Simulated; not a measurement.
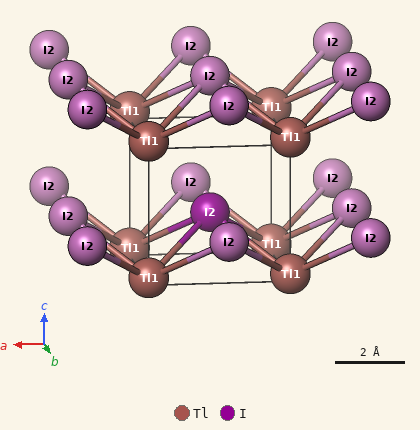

The structure as given in the input (ball-and-stick view of the cell of the calculation, set on other vectors, seen at an oblique angle; neighbours outside the cell are drawn fainter; atoms are numbered from 1 in the order of the input).

# TlI: one change and its effect

System: TlI (P4mm, 2 atoms in the cell).
Method of the first run: DFT PBE+D3(BJ), scalar-relativistic, plane waves, PAW, no spin polarisation.

The structure derives from an entry of the Crystallography Open Database. Text and figures count atoms from 1; the logs count them from 0 in places.

**The input, the first run**
```yaml
crystal:
  lattice:
    - [4.0981300842, 0.0, 0.0]
    - [0.0, 4.1958944243, 0.0]
    - [0.0, 0.0, 4.1958944243]
  atoms:
    - { symbol: Tl, position: [0.054694787, 0.0, 0.0] }
    - { symbol: I, position: [0.4119138942, 0.5, 0.5] }
basis:
  ecutwfc: 420
kpoints:
  mp_grid: { grid: [6, 6, 6] }
hamiltonian:
  xc: pbe
  dispersion: d3bj
scf:
  occupations: { method: gaussian, width: 0.05 }
output:
  forces: true
  stress: true
  eigenvalues: true
```

Launched with:
```bash
dft run input.yaml --threads 1 --pin off --max-ram 2048MiB --backend cpu --events-out ev --progress --plain --runs-dir out
```

Hardware: 1 thread of Arm Neoverse V1, 24 GiB of memory available, shared host.

**Output, shortened to warnings, some set-up lines, iterations and results (the first run)**
```
Basis set: ecut = 420 eV, 1369 PW (Γ), exchange–correlation on 60×60×60 points (8 copies of the dense FFT grid, shifted against one another)
Symmetry: 8 space group operations
k-points: 40 of 216 (time reversal used)
Initial density: superposition of atomic densities (neutral atoms: chi_scale 0, normalization atom), corrected by the library's trained network
[...]
SCF iter   1: F=—  HF=-18958.815276 eV  |F-HF|=—  |Δ(HF+E_count)|=         —  Δρ=9.72e-4  dr2=1.02e-3  ethr=1.77e-3  ⟨swp⟩=6.8  Hψ=4092  notcnv=0
SCF iter   2: F=—  HF=-18958.813925 eV  |F-HF|=—  |Δ(HF+E_count)|=   1.35e-3  Δρ=5.21e-4  dr2=2.16e-4  ethr=3.40e-6  ⟨swp⟩=2.8  Hψ=1817  notcnv=0
SCF iter   3: F=—  HF=-18958.813991 eV  |F-HF|=—  |Δ(HF+E_count)|=   6.60e-5  Δρ=2.07e-4  dr2=2.21e-5  ethr=7.19e-7  ⟨swp⟩=2.0  Hψ=1360  notcnv=0
SCF iter   4: F=—  HF=-18958.814025 eV  |F-HF|=—  |Δ(HF+E_count)|=   3.36e-5  Δρ=7.03e-5  dr2=3.01e-6  ethr=7.35e-8  ⟨swp⟩=2.0  Hψ=1136  notcnv=0
SCF iter   5: F=—  HF=-18958.814029 eV  |F-HF|=—  |Δ(HF+E_count)|=   4.32e-6  Δρ=1.23e-5  dr2=1.29e-7  ethr=1.00e-8  ⟨swp⟩=2.0  Hψ=1160  notcnv=0
SCF iter   6: F=-18958.814029 eV  HF=-18958.814029 eV  |F-HF|=3.05e-9  |Δ(HF+E_count)|=   6.05e-8  Δρ=2.28e-6  dr2=4.05e-9  ethr=3.33e-10  ⟨swp⟩=6.3  Hψ=3367  notcnv=0
SCF 1 converged in 6 iterations: F = -18958.814029 eV  dr2 = 4.05e-9
SCF converged after 6 iterations
Free energy (F): -18958.814029 eV
Harris-Foulkes:  -18958.814029 eV  (|F-HF|=3.05e-9)
Internal energy: -18958.814029 eV  (E = F + TS)
E sigma→0 (E₀):  -18958.814029 eV
Fermi energy:    7.440260 eV
--- Per-component energies (eV) ---
  E_band       = -384.637560
  E_kinetic    = 521.698851
  E_local      = -2896.634071  (includes V_loc(G=0)·N_el)
  E_nonlocal   = 226.934873
  E_hartree    = 1360.396912
  E_xc         = -359.791650
  E_vxc        = -271.672613  (∫ρ·V_xc dr)
  E_paw        = -14978.205834  (= ΣΔE_a)
  E_vpaw       = -685.757600  (= ΣTr[D̂ρ^β])
  E_aug_tail   = 0.000019  (compensation charges beyond the density's cutoff)
  E_ewald      = -2832.581749
  E_disp       = -0.631382  (pairwise vdW)
  E_smearing   = -0.000000  (= −TS)
  E_closure    = 0.000000  (closes the sum)
  Σ components = -18958.814029   (vs F -18958.814029, Δ=0.00e0)
--- Forces (eV/Å), atoms counted from 1 ---
  atom   1  Tl    -0.44084002     0.00000000     0.00000000
  atom   2  I      0.44083419     0.00000000     0.00000000
  max |Σ_I F_I| component: 5.83e-6 eV/Å
--- Stress (GPa, compression-positive) ---
        1.841708       0.000000       0.000000
        0.000000       2.100260       0.000000
        0.000000       0.000000       2.100260
  P = ⅓ Tr σ = 2.0141 GPa (20.141 kbar)
```

The input of the second run differs as follows (lines with − go, lines with + come):
```diff
-    - [4.0981300842, 0.0, 0.0]
+    - [3.9999461547, 0.0, 0.0]
```

Predict how the results change.

With the same functional and potentials, the second run lies 12.1 meV per atom higher. The gap on the mesh goes from 1.45 to 1.25 eV. The pressure goes from 2.01 to 2.58 GPa. The largest force goes from 0.441 to 0.471 eV/Å. The volume per atom goes from 36.07 to 35.21 Å³. The number of SCF iterations is the same. The plane waves at Γ go from 1369 to 1345.

**Output, shortened to warnings, some set-up lines, iterations and results (the second run)**
```
Basis set: ecut = 420 eV, 1345 PW (Γ), exchange–correlation on 54×60×60 points (8 copies of the dense FFT grid, shifted against one another)
Symmetry: 8 space group operations
k-points: 40 of 216 (time reversal used)
Initial density: superposition of atomic densities (neutral atoms: chi_scale 0, normalization atom), corrected by the library's trained network
[...]
SCF iter   1: F=—  HF=-18958.791021 eV  |F-HF|=—  |Δ(HF+E_count)|=         —  Δρ=9.94e-4  dr2=1.03e-3  ethr=1.77e-3  ⟨swp⟩=6.8  Hψ=4094  notcnv=0
SCF iter   2: F=—  HF=-18958.789645 eV  |F-HF|=—  |Δ(HF+E_count)|=   1.38e-3  Δρ=5.37e-4  dr2=2.19e-4  ethr=3.44e-6  ⟨swp⟩=2.7  Hψ=1815  notcnv=0
SCF iter   3: F=—  HF=-18958.789707 eV  |F-HF|=—  |Δ(HF+E_count)|=   6.25e-5  Δρ=2.09e-4  dr2=2.08e-5  ethr=7.30e-7  ⟨swp⟩=2.0  Hψ=1360  notcnv=0
SCF iter   4: F=—  HF=-18958.789739 eV  |F-HF|=—  |Δ(HF+E_count)|=   3.16e-5  Δρ=7.08e-5  dr2=2.75e-6  ethr=6.95e-8  ⟨swp⟩=2.0  Hψ=1148  notcnv=0
SCF iter   5: F=—  HF=-18958.789743 eV  |F-HF|=—  |Δ(HF+E_count)|=   3.97e-6  Δρ=1.23e-5  dr2=1.17e-7  ethr=9.17e-9  ⟨swp⟩=2.0  Hψ=1160  notcnv=0
SCF iter   6: F=-18958.789743 eV  HF=-18958.789743 eV  |F-HF|=1.78e-9  |Δ(HF+E_count)|=   5.11e-8  Δρ=2.17e-6  dr2=3.26e-9  ethr=3.33e-10  ⟨swp⟩=6.2  Hψ=3308  notcnv=0
SCF 1 converged in 6 iterations: F = -18958.789743 eV  dr2 = 3.26e-9
SCF converged after 6 iterations
Free energy (F): -18958.789743 eV
Harris-Foulkes:  -18958.789743 eV  (|F-HF|=1.78e-9)
Internal energy: -18958.789743 eV  (E = F + TS)
E sigma→0 (E₀):  -18958.789743 eV
Fermi energy:    7.718890 eV
--- Per-component energies (eV) ---
  E_band       = -376.197218
  E_kinetic    = 522.050152
  E_local      = -2853.987289  (includes V_loc(G=0)·N_el)
  E_nonlocal   = 226.932948
  E_hartree    = 1343.234876
  E_xc         = -359.967159
  E_vxc        = -271.920227  (∫ρ·V_xc dr)
  E_paw        = -14978.201418  (= ΣΔE_a)
  E_vpaw       = -685.741326  (= ΣTr[D̂ρ^β])
  E_aug_tail   = 0.000021  (compensation charges beyond the density's cutoff)
  E_ewald      = -2858.204793
  E_disp       = -0.647080  (pairwise vdW)
  E_smearing   = -0.000000  (= −TS)
  E_closure    = -0.000000  (closes the sum)
  Σ components = -18958.789743   (vs F -18958.789743, Δ=0.00e0)
--- Forces (eV/Å), atoms counted from 1 ---
  atom   1  Tl    -0.47083334     0.00000000     0.00000000
  atom   2  I      0.47082198     0.00000000     0.00000000
  max |Σ_I F_I| component: 1.14e-5 eV/Å
--- Stress (GPa, compression-positive) ---
        2.686005       0.000000       0.000000
        0.000000       2.533187       0.000000
        0.000000       0.000000       2.533187
  P = ⅓ Tr σ = 2.5841 GPa (25.841 kbar)
```

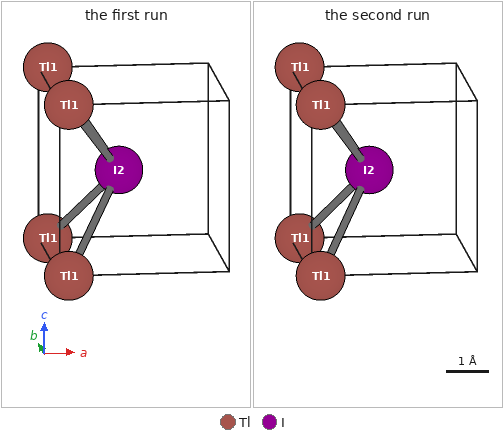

The two input geometries at one scale (ball-and-stick view of the cell of the calculation, seen at an oblique angle). The atoms keep their places relative to the cell (all moves are under 0.005 Å). The volume changes by −2.4 %, with a 4.098 → 4.000 Å (−2.4 %), b = c stay at 4.196 Å. Among the contacts that change: Tl1–I2 3.308 → 3.293 Å.

**The two runs side by side**

```tsv
quantity	the first run	the second run
outcome	converged	converged
free energy per atom (eV)	−9479.4070	−9479.3949
gap on the mesh (eV)	1.45	1.25
pressure (GPa)	2.01	2.58
volume per atom (Å³)	36.07	35.21
largest force (eV/Å)	0.441	0.471
SCF iterations	6	6
irreducible k-points	40	40
plane waves at Γ	1369	1345
wall time (shared host)	5.8 s	5.7 s
```

For both runs: Spin–orbit coupling is left out, which matters for Tl.
